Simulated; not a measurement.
## Site preference of In in place of Cd in amorphous Zn12Cd27Se39 (78 atoms)

At which site of amorphous Zn12Cd27Se39 (78 atoms) does In in place of Cd cost least, and what about the site decides it?

Calculated with an electronic-structure code; Kohn-Sham DFT, PBE, PAW (set soft_2), plane waves.

### 1. Set-up

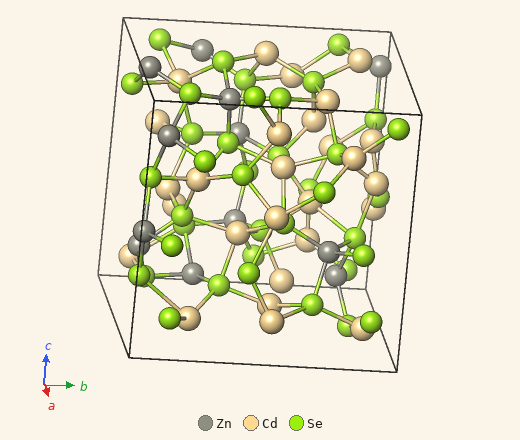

The starting structure, seen slightly off an axis (zinc grey, cadmium orange, selenium green).

The cell holds 78 atoms: 12 Zn, 27 Cd and 39 Se. Its edges and angles: a = 12.774 Å, b = 12.774 Å, c = 12.774 Å, α = 90.0°, β = 90.0°, γ = 90.0°. 78 atoms (12 Zn, 27 Cd, 39 Se) placed at random at 5.5 g/cm³, melted at 2500 K for 10 ps at fixed volume with the Stillinger-Weber II-VI potential (Zhou et al., Phys. Rev. B 88, 085309 (2013)). Quenched from 2500 K to 100 K at 50 K/ps and fixed volume, held 5 ps.

Limits known from the start: The quench rate of 50 K/ps is orders of magnitude faster than experiment, which tends to freeze in extra defects. The starting topology of bonds comes from the classical model, and needn't be the one that DFT or experiment would give. Sampling is at Γ alone, for a cell whose shortest periodic width is 13 Å.

### 2. Single point at the start

The forces at the start show how far the geometry lies from a minimum of this functional.

Contents of input.yaml:

```yaml
crystal:
  lattice:
    - [12.7745, 0.0, 0.0]
    - [0.0, 12.7745, 0.0]
    - [0.0, 0.0, 12.7745]
  atoms:
    - { symbol: Zn, position: [0.70353, 0.74701, 0.35747] }
    - { symbol: Zn, position: [0.53424, 0.34854, 0.87512] }
    - { symbol: Zn, position: [0.76329, 0.10207, 0.79228] }
    - { symbol: Zn, position: [0.5452, 0.06175, 0.2956] }
    - { symbol: Zn, position: [0.1958, 0.44164, 0.63768] }
    - { symbol: Zn, position: [0.01124, 0.30464, 0.89336] }
    - { symbol: Zn, position: [0.80886, 0.03765, 0.43263] }
    - { symbol: Zn, position: [0.51068, 0.04335, 0.974] }
    - { symbol: Zn, position: [0.45455, 0.81797, 0.18968] }
    - { symbol: Zn, position: [0.40175, 0.29305, 0.15046] }
    - { symbol: Zn, position: [0.2095, 0.45838, 0.30474] }
    - { symbol: Zn, position: [0.02008, 0.97, 0.87185] }
    - { symbol: Cd, position: [0.54951, 0.4241, 0.36484] }
    - { symbol: Cd, position: [0.5259, 0.71249, 0.88419] }
    - { symbol: Cd, position: [0.75435, 0.89262, 0.08509] }
    - { symbol: Cd, position: [0.32139, 0.1807, 0.4521] }
    - { symbol: Cd, position: [0.78271, 0.79497, 0.75022] }
    - { symbol: Cd, position: [0.86046, 0.51804, 0.52782] }
    - { symbol: Cd, position: [0.7353, 0.24437, 0.08165] }
    - { symbol: Cd, position: [0.20087, 0.08599, 0.1433] }
    - { symbol: Cd, position: [0.37091, 0.70802, 0.44321] }
    - { symbol: Cd, position: [0.26721, 0.1935, 0.85004] }
    - { symbol: Cd, position: [0.40866, 0.6247, 0.14384] }
    - { symbol: Cd, position: [0.53528, 0.92289, 0.57916] }
    - { symbol: Cd, position: [0.62214, 0.55763, 0.11348] }
    - { symbol: Cd, position: [0.11576, 0.98268, 0.35215] }
    - { symbol: Cd, position: [0.23825, 0.7112, 0.71876] }
    - { symbol: Cd, position: [0.01711, 0.25709, 0.29192] }
    - { symbol: Cd, position: [0.0623, 0.15632, 0.62382] }
    - { symbol: Cd, position: [0.79506, 0.5067, 0.83265] }
    - { symbol: Cd, position: [0.62119, 0.24664, 0.58578] }
    - { symbol: Cd, position: [0.1347, 0.74514, 0.22138] }
    - { symbol: Cd, position: [0.03168, 0.64408, 0.82106] }
    - { symbol: Cd, position: [0.92269, 0.5285, 0.14555] }
    - { symbol: Cd, position: [0.2582, 0.85767, 0.96503] }
    - { symbol: Cd, position: [0.0151, 0.81776, 0.54759] }
    - { symbol: Cd, position: [0.25098, 0.50847, 0.97088] }
    - { symbol: Cd, position: [0.29036, 0.92793, 0.66664] }
    - { symbol: Cd, position: [0.56598, 0.56696, 0.63273] }
    - { symbol: Se, position: [0.77749, 0.69364, 0.1735] }
    - { symbol: Se, position: [0.86714, 0.85389, 0.40262] }
    - { symbol: Se, position: [0.30804, 0.969, 0.45776] }
    - { symbol: Se, position: [0.2748, 0.88078, 0.1573] }
    - { symbol: Se, position: [0.36883, 0.33402, 0.96659] }
    - { symbol: Se, position: [0.54192, 0.86241, 0.36649] }
    - { symbol: Se, position: [0.59232, 0.76113, 0.7032] }
    - { symbol: Se, position: [0.34611, 0.57802, 0.60492] }
    - { symbol: Se, position: [0.5564, 0.86681, 0.02985] }
    - { symbol: Se, position: [0.73315, 0.04595, 0.23801] }
    - { symbol: Se, position: [0.25441, 0.26155, 0.64605] }
    - { symbol: Se, position: [0.77341, 0.38963, 0.66016] }
    - { symbol: Se, position: [0.90409, 0.42846, 0.32218] }
    - { symbol: Se, position: [0.92191, 0.67709, 0.65558] }
    - { symbol: Se, position: [0.93912, 0.14575, 0.14199] }
    - { symbol: Se, position: [0.13141, 0.55142, 0.148] }
    - { symbol: Se, position: [0.4386, 0.10724, 0.14277] }
    - { symbol: Se, position: [0.48537, 0.3645, 0.69122] }
    - { symbol: Se, position: [0.09772, 0.13017, 0.95346] }
    - { symbol: Se, position: [0.91096, 0.22332, 0.74716] }
    - { symbol: Se, position: [0.32798, 0.68284, 0.89391] }
    - { symbol: Se, position: [0.98379, 0.1215, 0.43736] }
    - { symbol: Se, position: [0.37938, 0.53485, 0.32499] }
    - { symbol: Se, position: [0.69302, 0.05913, 0.60645] }
    - { symbol: Se, position: [0.5172, 0.21557, 0.40947] }
    - { symbol: Se, position: [0.236, 0.26704, 0.28553] }
    - { symbol: Se, position: [0.63108, 0.18456, 0.91854] }
    - { symbol: Se, position: [0.35488, 0.0057, 0.8581] }
    - { symbol: Se, position: [0.58718, 0.36769, 0.16977] }
    - { symbol: Se, position: [0.82672, 0.94363, 0.886] }
    - { symbol: Se, position: [0.10689, 0.50105, 0.4648] }
    - { symbol: Se, position: [0.87249, 0.39001, 0.99418] }
    - { symbol: Se, position: [0.08489, 0.96262, 0.68529] }
    - { symbol: Se, position: [0.11635, 0.45819, 0.82144] }
    - { symbol: Se, position: [0.67549, 0.57349, 0.45109] }
    - { symbol: Se, position: [0.61401, 0.52368, 0.9131] }
    - { symbol: Se, position: [0.16189, 0.73083, 0.42521] }
    - { symbol: Se, position: [0.97833, 0.88968, 0.18211] }
    - { symbol: Se, position: [0.05983, 0.8024, 0.95902] }
kpoints:
  mp_grid: { grid: [1, 1, 1] }
hamiltonian:
  xc: pbe
scf:
  occupations: { method: gaussian, width: 0.05 }
output:
  forces: true
```

The run is started by

```
$ dft run input.yaml --threads 4 --pin off --max-ram 8192MiB --backend cpu --events-out ev --progress --plain --runs-dir out
```

Numbers of over 12 decimals in the logs are rounded to 6 here.

Output:

```text
[...]
Pseudopotentials: kind: paw
Pseudopotential: Zn, paw, valence charge 12, recommended cutoff 420 eV (normal), Zn.paw
Pseudopotential: Cd, paw, valence charge 20, recommended cutoff 420 eV (normal), Cd.paw
Pseudopotential: Se, paw, valence charge 16, recommended cutoff 420 eV (normal), Se.paw
[... 5 lines on functional and potentials left out ...]
Crystal: 78 atoms, lattice volume = 2084.643 Å³
Basis set: ecut = 420 eV, 40651 PW (Γ), exchange–correlation on 180×180×180 points (8 copies of the dense FFT grid, shifted against one another)
Bands: 732, of which v1, the nominal top of the filled ones, is band 654 counted from 1 (653 counted from 0)
Symmetry: 1 space group operations
Space group: P1 (ITA 1), of the structure as read, at distance tolerance 1.3e-4 Å
k-points: 1
[... 7 lines on functional and potentials left out ...]
Initial density: superposition of atomic densities (neutral atoms: chi_scale 0, normalization atom), corrected by the library's trained network
Initial wavefunctions: pseudopotential atomic-orbital guess
[...]
SCF iter   1: F=—  HF=-476020.731194 eV  |F-HF|=—  |Δ(HF+E_count)|=         —  Δρ=3.51e-3  dr2=1.18e0  ethr=1.77e-3  ⟨swp⟩=5.0  Hψ=2388  notcnv=0  defer=19
preconditioner: auto → LDOS  [metal: Δε(μ)=0.046 eV  Ē_g=10.006 eV  σ=0.050 eV  W_gap=0.48  n_scr=586 (ndim 8)  ℏωp=21.5 eV  f_vac=0.137  D(μ)=40.80/eV (n_scr^D=250)  β→1.0]
[...]
SCF iter  18: F=—  HF=-476020.683913 eV  |F-HF|=—  |Δ(HF+E_count)|=   3.07e-8  Δρ=1.89e-6  dr2=2.07e-7  ethr=3.89e-11  ⟨swp⟩=2.0  Hψ=839  notcnv=0  defer=71
SCF iter  19: F=-476020.683912 eV  HF=-476020.683913 eV  |F-HF|=8.21e-8  |Δ(HF+E_count)|=   8.50e-9  Δρ=1.30e-6  dr2=9.85e-8  ethr=7.65e-12  ⟨swp⟩=3.0  Hψ=1918  notcnv=0
SCF 1 converged in 19 iterations: F = -476020.683912 eV  dr2 = 9.85e-8
[...]
SCF converged after 19 iterations
Free energy (F): -476020.683912 eV
Harris-Foulkes:  -476020.683913 eV  (|F-HF|=8.21e-8)
Internal energy: -476020.620045 eV  (E = F + TS)
E sigma→0 (E₀):  -476020.651979 eV
Entropy (-TS):   -0.063867 eV (-0.819 meV/atom)
Fermi energy:    7.965089 eV
--- Per-component energies (eV) ---
[...]
Σ components = -476020.683912   (vs F -476020.683912, Δ=0.00e0)
--- Forces (eV/Å), atoms counted from 1 ---
  atom   1  Zn     0.38155329    -0.08936556    -0.24984529
  atom   2  Zn     0.12206171     0.02981571    -0.49475047
  atom   3  Zn     0.00220196     0.07270164     0.06136937
  atom   4  Zn     0.51431842    -0.04722694    -0.33184409
[...]
atom  78  Se    -0.36837304    -0.28349423    -0.12893280
  max |Σ_I F_I| component: 8.41e-5 eV/Å
```

It took 83 s on 4 threads of Arm Neoverse V1, shared host; peak memory 3.8 GiB.

The r.m.s. force at the start is 0.37 eV/Å.

### 3. Relaxation

With the cell held, the atoms are moved downhill towards a nearby minimum.

Contents of input.yaml:

```yaml
crystal:
  lattice:
    - [12.7745, 0.0, 0.0]
    - [0.0, 12.7745, 0.0]
    - [0.0, 0.0, 12.7745]
  atoms:
    [... the 78 atom lines of step 2 ...]
kpoints:
  mp_grid: { grid: [1, 1, 1] }
hamiltonian:
  xc: pbe
scf:
  occupations: { method: gaussian, width: 0.05 }
output:
  forces: true
relax:
  f_tol: 0.05
  max_steps: 120
```

Output:

```text
[...]
Crystal: 78 atoms, lattice volume = 2084.643 Å³
Basis set: ecut = 420 eV, 40651 PW (Γ), exchange–correlation on 180×180×180 points (8 copies of the dense FFT grid, shifted against one another)
Bands: 785, of which v1, the nominal top of the filled ones, is band 654 counted from 1 (653 counted from 0)
Symmetry: 1 space group operations
[...]
k-points: 1
[...]
SCF iter   1: F=—  HF=-476020.734275 eV  |F-HF|=—  |Δ(HF+E_count)|=         —  Δρ=3.51e-3  dr2=1.18e0  ethr=1.77e-3  ⟨swp⟩=5.0  Hψ=2526  notcnv=0  defer=65
[...]
SCF iter  11: F=-476020.683882 eV  HF=-476020.683919 eV  |F-HF|=3.66e-5  |Δ(HF+E_count)|=   6.44e-6  Δρ=2.83e-5  dr2=4.22e-5  ethr=4.78e-9  ⟨swp⟩=3.0  Hψ=1775  notcnv=0
SCF 1 converged in 11 iterations: F = -476020.683882 eV  dr2 = 4.22e-5
[...]
relax step   1: F+E_penalty+E_count = -476020.68388216 eV  Δ(F+E_penalty+E_count) = +0.000e0 eV  max|allowed force component| = 1.350e0 eV/Å  Δτ_max = 0.0000 Å  (11 SCF iters, dr2 threshold 6.25e-5 eV, accepted)
[...]
relax step   2: F+E_penalty+E_count = -476023.15185376 eV  Δ(F+E_penalty+E_count) = -2.468e0 eV  max|allowed force component| = 4.074e-1 eV/Å  Δτ_max = 0.1948 Å  (13 SCF iters, dr2 threshold 1.00e-4 eV, accepted)
[...]
relax step   3: F+E_penalty+E_count = -476024.14629030 eV  Δ(F+E_penalty+E_count) = -9.944e-1 eV  max|allowed force component| = 3.773e-1 eV/Å  Δτ_max = 0.1949 Å  (14 SCF iters, dr2 threshold 1.04e-5 eV, accepted)
relax step   4: F+E_penalty+E_count = -476024.98874925 eV  Δ(F+E_penalty+E_count) = -8.425e-1 eV  max|allowed force component| = 6.142e-1 eV/Å  Δτ_max = 0.1951 Å  (10 SCF iters, dr2 threshold 1.30e-5 eV, accepted)
relax step   5: F+E_penalty+E_count = -476025.49813038 eV  Δ(F+E_penalty+E_count) = -5.094e-1 eV  max|allowed force component| = 9.564e-1 eV/Å  Δτ_max = 0.1975 Å  (9 SCF iters, dr2 threshold 1.00e-4 eV, accepted)
relax step   6: F+E_penalty+E_count = -476026.02194060 eV  Δ(F+E_penalty+E_count) = -5.238e-1 eV  max|allowed force component| = 2.231e-1 eV/Å  Δτ_max = 0.1949 Å  (8 SCF iters, dr2 threshold 1.00e-4 eV, accepted)
relax step   7: F+E_penalty+E_count = -476026.38423654 eV  Δ(F+E_penalty+E_count) = -3.623e-1 eV  max|allowed force component| = 2.169e-1 eV/Å  Δτ_max = 0.1951 Å  (10 SCF iters, dr2 threshold 3.11e-6 eV, accepted)
relax step   8: F+E_penalty+E_count = -476026.72528381 eV  Δ(F+E_penalty+E_count) = -3.410e-1 eV  max|allowed force component| = 2.610e-1 eV/Å  Δτ_max = 0.1952 Å  (9 SCF iters, dr2 threshold 2.94e-6 eV, accepted)
relax step   9: F+E_penalty+E_count = -476027.02339716 eV  Δ(F+E_penalty+E_count) = -2.981e-1 eV  max|allowed force component| = 2.459e-1 eV/Å  Δτ_max = 0.1984 Å  (7 SCF iters, dr2 threshold 6.44e-5 eV, accepted)
relax step  10: F+E_penalty+E_count = -476027.26585395 eV  Δ(F+E_penalty+E_count) = -2.425e-1 eV  max|allowed force component| = 2.608e-1 eV/Å  Δτ_max = 0.1950 Å  (7 SCF iters, dr2 threshold 5.36e-5 eV, accepted)
relax step  11: F+E_penalty+E_count = -476027.45598537 eV  Δ(F+E_penalty+E_count) = -1.901e-1 eV  max|allowed force component| = 2.630e-1 eV/Å  Δτ_max = 0.1952 Å  (6 SCF iters, dr2 threshold 6.04e-5 eV, accepted)
relax step  12: F+E_penalty+E_count = -476027.58178748 eV  Δ(F+E_penalty+E_count) = -1.258e-1 eV  max|allowed force component| = 1.911e-1 eV/Å  Δτ_max = 0.1950 Å  (6 SCF iters, dr2 threshold 6.91e-5 eV, accepted)
relax step  13: F+E_penalty+E_count = -476027.68357830 eV  Δ(F+E_penalty+E_count) = -1.018e-1 eV  max|allowed force component| = 1.608e-1 eV/Å  Δτ_max = 0.2000 Å  (7 SCF iters, dr2 threshold 1.93e-5 eV, accepted)
relax step  14: F+E_penalty+E_count = -476027.77459118 eV  Δ(F+E_penalty+E_count) = -9.101e-2 eV  max|allowed force component| = 1.292e-1 eV/Å  Δτ_max = 0.1951 Å  (7 SCF iters, dr2 threshold 1.37e-5 eV, accepted)
relax step  15: F+E_penalty+E_count = -476027.83103160 eV  Δ(F+E_penalty+E_count) = -5.644e-2 eV  max|allowed force component| = 2.484e-1 eV/Å  Δτ_max = 0.1995 Å  (8 SCF iters, dr2 threshold 1.08e-5 eV, accepted)
relax step  16: F+E_penalty+E_count = -476027.87331141 eV  Δ(F+E_penalty+E_count) = -4.228e-2 eV  max|allowed force component| = 2.066e-1 eV/Å  Δτ_max = 0.1821 Å  (7 SCF iters, dr2 threshold 3.98e-5 eV, accepted)
relax step  17: F+E_penalty+E_count = -476027.93854738 eV  Δ(F+E_penalty+E_count) = -6.524e-2 eV  max|allowed force component| = 1.336e-1 eV/Å  Δτ_max = 0.1979 Å  (7 SCF iters, dr2 threshold 2.95e-5 eV, accepted)
relax step  18: F+E_penalty+E_count = -476028.04202230 eV  Δ(F+E_penalty+E_count) = -1.035e-1 eV  max|allowed force component| = 1.839e-1 eV/Å  Δτ_max = 0.1993 Å  (8 SCF iters, dr2 threshold 7.47e-6 eV, accepted)
relax step  19: F+E_penalty+E_count = -476028.16441851 eV  Δ(F+E_penalty+E_count) = -1.224e-1 eV  max|allowed force component| = 1.650e-1 eV/Å  Δτ_max = 0.1993 Å  (7 SCF iters, dr2 threshold 1.42e-5 eV, accepted)
relax step  20: F+E_penalty+E_count = -476028.26832006 eV  Δ(F+E_penalty+E_count) = -1.039e-1 eV  max|allowed force component| = 1.529e-1 eV/Å  Δτ_max = 0.1980 Å  (7 SCF iters, dr2 threshold 2.19e-5 eV, accepted)
relax step  21: F+E_penalty+E_count = -476028.36371676 eV  Δ(F+E_penalty+E_count) = -9.540e-2 eV  max|allowed force component| = 1.456e-1 eV/Å  Δτ_max = 0.2000 Å  (7 SCF iters, dr2 threshold 1.88e-5 eV, accepted)
relax step  22: F+E_penalty+E_count = -476028.43830772 eV  Δ(F+E_penalty+E_count) = -7.459e-2 eV  max|allowed force component| = 2.059e-1 eV/Å  Δτ_max = 0.1937 Å  (7 SCF iters, dr2 threshold 1.82e-5 eV, accepted)
relax step  23: F+E_penalty+E_count = -476028.49926210 eV  Δ(F+E_penalty+E_count) = -6.095e-2 eV  max|allowed force component| = 1.136e-1 eV/Å  Δτ_max = 0.1955 Å  (6 SCF iters, dr2 threshold 3.84e-5 eV, accepted)
relax step  24: F+E_penalty+E_count = -476028.54679505 eV  Δ(F+E_penalty+E_count) = -4.753e-2 eV  max|allowed force component| = 6.924e-2 eV/Å  Δτ_max = 0.1907 Å  (7 SCF iters, dr2 threshold 3.93e-6 eV, accepted)
relax step  25: F+E_penalty+E_count = -476028.55959136 eV  Δ(F+E_penalty+E_count) = -1.280e-2 eV  max|allowed force component| = 9.467e-2 eV/Å  Δτ_max = 0.2000 Å  (11 SCF iters, accepted)
relax step  26: F+E_penalty+E_count = -476028.57969843 eV  Δ(F+E_penalty+E_count) = -2.011e-2 eV  max|allowed force component| = 1.480e-1 eV/Å  Δτ_max = 0.0658 Å  (7 SCF iters, dr2 threshold 3.33e-6 eV, accepted)
relax step  27: F+E_penalty+E_count = -476028.58427680 eV  Δ(F+E_penalty+E_count) = -4.578e-3 eV  max|allowed force component| = 5.234e-2 eV/Å  Δτ_max = 0.0580 Å  (5 SCF iters, dr2 threshold 2.19e-5 eV, accepted)
relax step  28: F+E_penalty+E_count = -476028.57320777 eV  Δ(F+E_penalty+E_count) = +1.107e-2 eV  max|allowed force component| = 2.389e-1 eV/Å  Δτ_max = 0.0763 Å  (9 SCF iters, rejected (line search))
[...]
relax step  29: F+E_penalty+E_count = -476028.58862794 eV  Δ(F+E_penalty+E_count) = -4.351e-3 eV  max|allowed force component| = 2.883e-2 eV/Å  Δτ_max = 0.0370 Å  (9 SCF iters, accepted)
SCF converged after 9 iterations
Free energy (F): -476028.588628 eV
[...]
Internal energy: -476028.588628 eV  (E = F + TS)
E sigma→0 (E₀):  -476028.588628 eV
Fermi energy:    8.034093 eV
[...]
--- Forces (eV/Å), atoms counted from 1 ---
  atom   1  Zn     0.00014115    -0.00255212     0.00464584
  atom   2  Zn    -0.00913414    -0.00081636    -0.00112538
  atom   3  Zn     0.00100281     0.00124831    -0.00439574
  atom   4  Zn    -0.00028110     0.00469773     0.00012587
  atom   5  Zn     0.00775122     0.00490360     0.00155141
  atom   6  Zn     0.00289399     0.00179828     0.00440027
  atom   7  Zn    -0.00258931     0.00046363     0.00102701
  atom   8  Zn     0.00113821    -0.00537546    -0.00495415
  atom   9  Zn    -0.00655392    -0.00209117     0.00275724
  atom  10  Zn     0.00069174    -0.00490887     0.00514805
  atom  11  Zn    -0.00219623     0.00387860     0.00124616
  atom  12  Zn     0.00894778     0.00384831    -0.00724297
  atom  13  Cd     0.00542253    -0.00272480     0.00168390
  atom  14  Cd     0.00371425     0.00568284    -0.00066574
[...]
atom  77  Se     0.00843992    -0.00734459     0.00144557
  atom  78  Se     0.00279540    -0.00089787     0.00268438
  max |Σ_I F_I| component: 1.54e-5 eV/Å
--- Relaxed structure (29 steps of the walk, 28 accepted, 0 SCFs on fresh bases) ---
  F+E_penalty+E_count = -476028.58862794 eV   max|allowed force component| = 2.883e-2 eV/Å
  atoms:
    - { symbol: Zn, position: [0.707757, 0.698167, 0.387140] }
    - { symbol: Zn, position: [0.525833, 0.353796, 0.864751] }
    - { symbol: Zn, position: [0.748298, 0.088542, 0.792632] }
    - { symbol: Zn, position: [0.542682, 0.137286, 0.278315] }
[...]
- { symbol: Se, position: [0.079048, 0.806332, 0.953263] }
```

It took 22 min on 4 threads; peak memory 3.9 GiB; 87 min of CPU time.

The relaxation converged after 29 steps, 7.90 eV below its start, with a largest force component of 0.029 eV/Å.

[end of part 1 of 3]

[Logs are printed without paths, hosts, clocks, repeated set-up lines and the standing remarks that a program may print on its own settings, such as how far it seeks lower states.]

[Hosts, paths, dates, database ids (printed as entryN), source tags and the programs' standing remarks are cut or masked in the printed files.]
